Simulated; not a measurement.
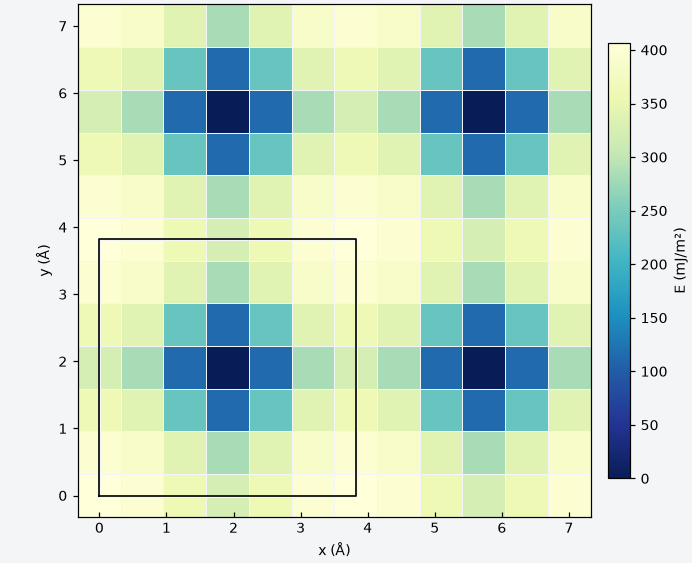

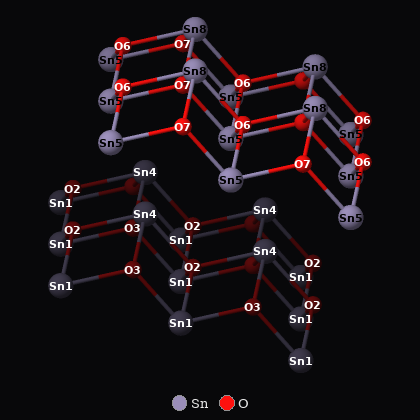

Energy landscape of a bilayer of two SnO sheets, the upper one turned by 180 degrees about the normal (8 atoms in the cell). The upper layer of a bilayer is slid over the lower one; relaxed at each slide: the heights of all atoms; the origin of the map has Sn5 above Sn4. Places are given modulo a cell vector. The map is drawn in real space over the plane of the slide. The scan uses a 6 × 6 grid; 10 points were computed and 26 follow by symmetry. All energies are given in mJ/m² relative to the lowest grid point. The relaxed layer distance jumps between some neighbouring points. Theory: DFT PBE+D3(BJ), scalar-relativistic, plane waves, PAW. Settings: cutoff 420 eV, k-mesh 7×7×1, gaussian smearing 0.05 eV, no spin polarisation.

The picture shows one coloured cell a grid point, the outline of one cell of the 2 × 2 shown. The second picture is the structure at the lowest point; the lower layer is drawn fainter.

> Summarise what can be read from the map.

The lowest grid point is at (3/6, 3/6) of the cell vectors. The highest grid point, (0/6, 0/6) of the cell vectors, lies 407 mJ/m² above the lowest. Facing atoms of the upper layer at the lowest point: Sn above Sn of a deeper plane, the O behind them above O; at the highest: Sn above Sn, the O behind them above O. The relaxed distance between the facing planes is 2.47 Å at the lowest and 4.48 Å at the highest point.

Each point was launched as `dft run input.yaml --threads 1 --pin off --max-ram 3072MiB --backend cpu --events-out ev --progress --plain --runs-dir out`. The whole map (10 points run) took 27 min on 1 thread of Arm Neoverse V1 (shared host).

PAW datasets: the set soft_1.
